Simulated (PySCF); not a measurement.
# AsF3 (arsenic trifluoride) at BLYP/cc-pVDZ

Aim: the energy change on altering one bond length of AsF3 (arsenic trifluoride) at BLYP/cc-pVDZ, from 2 runs. The job is set up through a Python script.

The results are computed with PySCF 2.14.0.

2 further runs of the same task are left out: 2 set aside as unsound or not needed. Runs told in other sessions of the task aren't counted.

### Step 1. The structure to begin with

AsF3: 4 atoms, total charge 0, spin state singlet. SMILES: `F[As](F)F`. Geometry: a GFN2-xTB relaxation, a rough one for these elements and not checked as a minimum.

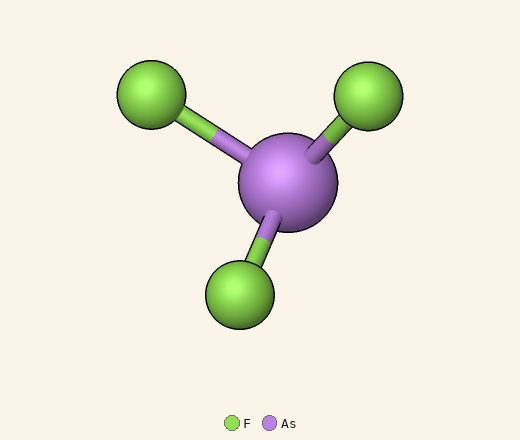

Viewed from a chosen angle; fluorine green, arsenic purple.

### Step 2. The energy at BLYP/cc-pVDZ

The input, run.py:

```python
from pyscf import gto, dft

system = gto.Mole()
system.atom = '''
F     -0.798390     0.757346     2.525959
As    -0.932089    -0.922583    -0.253582
F      2.251590    -1.574747    -0.201747
F     -0.521130     1.739984    -2.070630
'''
system.spin = 0
system.verbose = 4
system.charge = 0
system.max_memory = 1860
system.unit = 'bohr'
system.basis = 'cc-pvdz'
system.build()

mf = dft.RKS(system, xc='blyp')
mf.grids.level = 5
mf.conv_tol = 1e-10
mf.kernel()
if not mf.converged:
    mf = mf.newton().run(mf.mo_coeff, mf.mo_occ)

e_final = mf.e_tot
print(f'total energy: {e_final:.8f} hartree')
```

Run with:

```console
$ OMP_NUM_THREADS=1 python run.py
```

Log:

```text
PySCF version 2.14.0

[INPUT] num. atoms = 4
[INPUT] num. electrons = 60
[INPUT] charge = 0
[INPUT] spin (= nelec alpha-beta = 2S) = 0
[INPUT] symmetry False subgroup None
[INPUT] Mole.unit = bohr
[INPUT] Symbol           X                Y                Z      unit          X                Y                Z       unit  Magmom
[INPUT]  1 F     -0.422489793426   0.400770243981   1.336679938518 AA   -0.798390000000   0.757346000000   2.525959000000 Bohr   0.0
[INPUT]  2 As    -0.493240257349  -0.488209898782  -0.134189815500 AA   -0.932089000000  -0.922583000000  -0.253582000000 Bohr   0.0
[INPUT]  3 F      1.191490116335  -0.833320225365  -0.106759914771 AA    2.251590000000  -1.574747000000  -0.201747000000 Bohr   0.0
[INPUT]  4 F     -0.275770119927   0.920759880165  -1.095730208247 AA   -0.521130000000   1.739984000000  -2.070630000000 Bohr   0.0

nuclear repulsion = 325.74976814167
number of shells = 21
number of NR pGTOs = 155
number of NR cGTOs = 69
basis = cc-pvdz
ecp = {}

******** <class 'pyscf.dft.rks.RKS'> ********
method = RKS
initial guess = minao
damping factor = 0
level_shift factor = 0
DIIS = <class 'pyscf.scf.diis.CDIIS'>
diis_start_cycle = 1
diis_space = 8
diis_damp = 0
SCF conv_tol = 1e-10
SCF conv_tol_grad = None
SCF max_cycles = 50
direct_scf = True
direct_scf_tol = 1e-13
XC library pyscf.dft.libxc version 7.0.0
    S. Lehtola, C. Steigemann, M. J.T. Oliveira, and M. A.L. Marques.,  SoftwareX 7, 1–5 (2018)
XC functionals = blyp
    A. D. Becke.,  Phys. Rev. A 38, 3098 (1988)
    C. Lee, W. Yang, and R. G. Parr.,  Phys. Rev. B 37, 785 (1988)
    B. Miehlich, A. Savin, H. Stoll, and H. Preuss.,  Chem. Phys. Lett. 157, 200 (1989)
radial grids:
    Treutler-Ahlrichs [JCP 102, 346 (1995); DOI:10.1063/1.469408] (M4) radial grids

becke partition: Becke, JCP 88, 2547 (1988); DOI:10.1063/1.454033
pruning grids: <function nwchem_prune>
grids dens level: 5
symmetrized grids: False
atomic radii adjust function: <function treutler_atomic_radii_adjust>
small_rho_cutoff = 0
Set gradient conv threshold to 1e-05
Initial guess from minao.
tot grids = 176376
init E= -2535.09046615345
  HOMO = -0.335834611928457  LUMO = -0.0631418212537324  gap/eV = 7.42035
cycle= 1 E= -2535.25652512309  delta_E= -0.166  |g|= 1.11  |ddm|= 1.93
  HOMO = -0.16094212931677  LUMO = -0.0421125723683462  gap/eV = 3.23352
cycle= 2 E= -2534.03674673824  delta_E= 1.22  |g|= 2.81  |ddm|= 2.31
  HOMO = -0.286068815535359  LUMO = -0.0449816937328239  gap/eV = 6.56031
cycle= 3 E= -2535.47537052059  delta_E= -1.44  |g|= 0.0655  |ddm|= 1.74
  HOMO = -0.298284213157133  LUMO = -0.0599395426522598  gap/eV = 6.48569
cycle= 4 E= -2535.47652249002  delta_E= -0.00115  |g|= 0.0422  |ddm|= 0.145
  HOMO = -0.29487855454539  LUMO = -0.0555187622032072  gap/eV = 6.51331
cycle= 5 E= -2535.47703180031  delta_E= -0.000509  |g|= 0.0053  |ddm|= 0.0471
  HOMO = -0.295018910229755  LUMO = -0.0555623217527324  gap/eV = 6.51595
cycle= 6 E= -2535.47703436599  delta_E= -2.57e-06  |g|= 0.00375  |ddm|= 0.00489
  HOMO = -0.295084597109315  LUMO = -0.0555634346218176  gap/eV = 6.51770
cycle= 7 E= -2535.47703682181  delta_E= -2.46e-06  |g|= 0.000484  |ddm|= 0.00241
  HOMO = -0.295079920121016  LUMO = -0.055543105063223  gap/eV = 6.51813
cycle= 8 E= -2535.47703686448  delta_E= -4.27e-08  |g|= 7.6e-05  |ddm|= 0.000349
  HOMO = -0.295085253894086  LUMO = -0.0555473419868695  gap/eV = 6.51816
cycle= 9 E= -2535.47703686549  delta_E= -1.01e-09  |g|= 1.12e-05  |ddm|= 5.07e-05
  HOMO = -0.295084924194728  LUMO = -0.0555467540465094  gap/eV = 6.51817
cycle= 10 E= -2535.47703686552  delta_E= -2.73e-11  |g|= 6.81e-06  |ddm|= 1.03e-05
  HOMO = -0.295084813807754  LUMO = -0.0555467472424206  gap/eV = 6.51816
Extra cycle  E= -2535.47703686546  delta_E= 5.18e-11  |g|= 1.75e-05  |ddm|= 1.52e-05
converged SCF energy = -2535.47703686546
total energy: -2535.47703687 hartree
```

Wall time 11 s (1 thread of Arm Neoverse V2, shared host); peak memory 0.36 GiB.

### Step 3. The distorted shape

The input, input.py:

```python
from pyscf import gto, dft

mol = gto.M(
    atom='''
F     -0.778337     1.009318     2.942863
As    -0.932089    -0.922583    -0.253582
F      2.251590    -1.574747    -0.201747
F     -0.521130     1.739984    -2.070630
''',
    charge=0,
    basis='cc-pvdz',
    unit='bohr',
    max_memory=1860,
    verbose=4,
    spin=0,
)

mf = dft.RKS(mol, xc='blyp')
mf.grids.level = 5
mf.conv_tol = 1e-10
mf.kernel()
if not mf.converged:
    mf = mf.newton().run(mf.mo_coeff, mf.mo_occ)

e_final = mf.e_tot
print('Final energy', e_final)
```

Run with:

```console
$ OMP_NUM_THREADS=1 python input.py
```

Log:

```text
PySCF version 2.14.0

[INPUT] num. atoms = 4
[INPUT] num. electrons = 60
[INPUT] charge = 0
[INPUT] spin (= nelec alpha-beta = 2S) = 0
[INPUT] symmetry False subgroup None
[INPUT] Mole.unit = bohr
[INPUT] Symbol           X                Y                Z      unit          X                Y                Z       unit  Magmom
[INPUT]  1 F     -0.411878202816   0.534108084171   1.557296034460 AA   -0.778337000000   1.009318000000   2.942863000000 Bohr   0.0
[INPUT]  2 As    -0.493240257349  -0.488209898782  -0.134189815500 AA   -0.932089000000  -0.922583000000  -0.253582000000 Bohr   0.0
[INPUT]  3 F      1.191490116335  -0.833320225365  -0.106759914771 AA    2.251590000000  -1.574747000000  -0.201747000000 Bohr   0.0
[INPUT]  4 F     -0.275770119927   0.920759880165  -1.095730208247 AA   -0.521130000000   1.739984000000  -2.070630000000 Bohr   0.0

nuclear repulsion = 311.362023011322
number of shells = 21
number of NR pGTOs = 155
number of NR cGTOs = 69
basis = cc-pvdz
ecp = {}

******** <class 'pyscf.dft.rks.RKS'> ********
method = RKS
initial guess = minao
damping factor = 0
level_shift factor = 0
DIIS = <class 'pyscf.scf.diis.CDIIS'>
diis_start_cycle = 1
diis_space = 8
diis_damp = 0
SCF conv_tol = 1e-10
SCF conv_tol_grad = None
SCF max_cycles = 50
direct_scf = True
direct_scf_tol = 1e-13
XC library pyscf.dft.libxc version 7.0.0
    S. Lehtola, C. Steigemann, M. J.T. Oliveira, and M. A.L. Marques.,  SoftwareX 7, 1–5 (2018)
XC functionals = blyp
    A. D. Becke.,  Phys. Rev. A 38, 3098 (1988)
    C. Lee, W. Yang, and R. G. Parr.,  Phys. Rev. B 37, 785 (1988)
    B. Miehlich, A. Savin, H. Stoll, and H. Preuss.,  Chem. Phys. Lett. 157, 200 (1989)
radial grids:
    Treutler-Ahlrichs [JCP 102, 346 (1995); DOI:10.1063/1.469408] (M4) radial grids

becke partition: Becke, JCP 88, 2547 (1988); DOI:10.1063/1.454033
pruning grids: <function nwchem_prune>
grids dens level: 5
symmetrized grids: False
atomic radii adjust function: <function treutler_atomic_radii_adjust>
small_rho_cutoff = 0
Set gradient conv threshold to 1e-05
Initial guess from minao.
tot grids = 176376
init E= -2534.92857348889
  HOMO = -0.347239928321197  LUMO = -0.0968784751864926  gap/eV = 6.81268
cycle= 1 E= -2535.19840957872  delta_E= -0.27  |g|= 1.18  |ddm|= 1.83
  HOMO = -0.0932725843834761  LUMO = -0.0348142253877342  gap/eV = 1.59073
cycle= 2 E= -2530.39021409839  delta_E= 4.81  |g|= 4.61  |ddm|= 3.39
  HOMO = -0.225547409545478  LUMO = -0.0873520690329772  gap/eV = 3.76049
cycle= 3 E= -2535.02441512894  delta_E= -4.63  |g|= 1.54  |ddm|= 3.08
  HOMO = -0.257653313247273  LUMO = -0.0805680124468142  gap/eV = 4.81874
cycle= 4 E= -2535.43484449302  delta_E= -0.41  |g|= 0.429  |ddm|= 1.18
  HOMO = -0.277387016643252  LUMO = -0.0967439535861843  gap/eV = 4.91555
cycle= 5 E= -2535.46443041178  delta_E= -0.0296  |g|= 0.0932  |ddm|= 0.211
  HOMO = -0.285818890725097  LUMO = -0.0922584102428448  gap/eV = 5.26705
cycle= 6 E= -2535.46658213927  delta_E= -0.00215  |g|= 0.011  |ddm|= 0.0924
  HOMO = -0.286784859057649  LUMO = -0.0942044390507069  gap/eV = 5.24038
cycle= 7 E= -2535.46662130909  delta_E= -3.92e-05  |g|= 0.00322  |ddm|= 0.0169
  HOMO = -0.286598987755042  LUMO = -0.094061733447889  gap/eV = 5.23921
cycle= 8 E= -2535.46662272952  delta_E= -1.42e-06  |g|= 0.00222  |ddm|= 0.00313
  HOMO = -0.286560628600626  LUMO = -0.0940258433680183  gap/eV = 5.23914
cycle= 9 E= -2535.46662358309  delta_E= -8.54e-07  |g|= 0.00057  |ddm|= 0.00151
  HOMO = -0.286565865794563  LUMO = -0.0940113788737333  gap/eV = 5.23967
cycle= 10 E= -2535.46662364382  delta_E= -6.07e-08  |g|= 0.000181  |ddm|= 0.000514
  HOMO = -0.286585582400021  LUMO = -0.0940170243905576  gap/eV = 5.24006
cycle= 11 E= -2535.46662365286  delta_E= -9.04e-09  |g|= 1.57e-05  |ddm|= 0.000189
  HOMO = -0.286584752816936  LUMO = -0.0940170936874498  gap/eV = 5.24003
cycle= 12 E= -2535.46662365293  delta_E= -6.37e-11  |g|= 3.08e-06  |ddm|= 1.41e-05
  HOMO = -0.2865837425018  LUMO = -0.0940172342865102  gap/eV = 5.24000
Extra cycle  E= -2535.4666236529  delta_E= 2.91e-11  |g|= 9.47e-06  |ddm|= 8.8e-06
converged SCF energy = -2535.4666236529
Final energy -2535.466623652898
```

It took 12 s on 1 thread of Arm Neoverse V2, shared host; peak memory 0.36 GiB.

### Step 4. Results

Level: BLYP/cc-pVDZ.

| quantity | value |
| --- | --- |
| first shape: total energy | -2535.47704 Eh |
| first shape: dipole moment | 2.58 D |
| first shape: HOMO energy | -8.03 eV |
| first shape: LUMO energy | -1.51 eV |
| first shape: HOMO–LUMO gap | 6.52 eV |
| distorted shape: total energy | -2535.46662 Eh |
| distorted shape: dipole moment | 3.24 D |
| distorted shape: HOMO energy | -7.80 eV |
| distorted shape: LUMO energy | -2.56 eV |
| distorted shape: HOMO–LUMO gap | 5.24 eV |
| energy change with the F1–As2 bond stretched from 1.720 to 1.978 Å | 0.283 eV |

**Reading.** With the F1–As2 bond stretched from 1.720 to 1.978 Å the energy rises by 0.28 eV (27.3 kJ/mol). The first shape isn't relaxed at this level, so the change isn't measured from a minimum. Mulliken charges (distorted shape) run from -0.37 on F1 to +0.95 on As2; they depend strongly on the basis.
